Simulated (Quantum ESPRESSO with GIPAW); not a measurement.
# ¹³C MAS NMR of C₆H₆BrN from first principles

C₆H₆BrN, monoclinic, space group P2₁/m (No. 11). GIPAW with PBEsol, as programmed for Quantum ESPRESSO, gave the shielding tensors, after the atoms had been relaxed in the given cell. The axis gives shifts against the most shielded site, C(1), without a reference compound. The spectrum is drawn from the tensors for spinning at 10 kHz in 11.7 T, with lines 0.87 ppm wide; couplings between nuclei are left out.

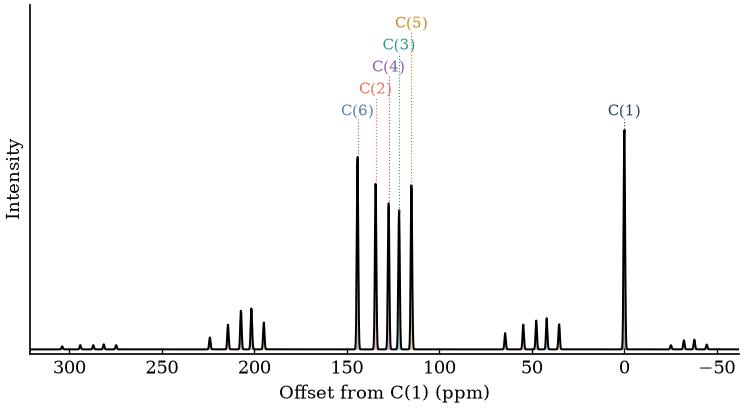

| site | neighbours | atoms in the computed cell | offset (ppm) |
| --- | --- | --- | --- |
| C(6) | one N, one Br and one C at 1.31 to 1.92 Å | 2 | 144.2 |
| C(2) | one N, one C and one H at 1.10 to 1.39 Å | 2 | 134.5 |
| C(4) | two C and one H at 1.10 to 1.40 Å | 2 | 127.4 |
| C(3) | three C at 1.39 to 1.49 Å | 2 | 121.8 |
| C(5) | two C and one H at 1.09 to 1.39 Å | 2 | 115.1 |
| C(1) | one C and three H at 1.10 to 1.49 Å | 2 | 0.0 |

A line together with its sidebands counts the atoms of its site. The scale runs to the left, so the line farthest to the right belongs to the most shielded site, C(1). Sidebands repeat each line at steps of 79.8 ppm, the spinning rate over the resonance frequency (125.3 MHz). Spin–orbit coupling, which Br would call for, is left out.

Measured cost of this study's runs, whether or not they are used above (PBEsol, H6C6BrN, 28 atoms, k-mesh 3×3×3, cutoff 65 Ry), all on 4 MPI ranks of Arm Neoverse V1, shared host:

| program | run | wall time |
| --- | --- | --- |
| Quantum ESPRESSO's pw.x | SCF | 2.6 min |
| Quantum ESPRESSO's gipaw.x | NMR shieldings | 38 min |

Each time is that of one step. Some steps read the files of earlier runs, which need not all be listed here.

[This study's Quantum ESPRESSO runs used a patched development version (8.0dev).]
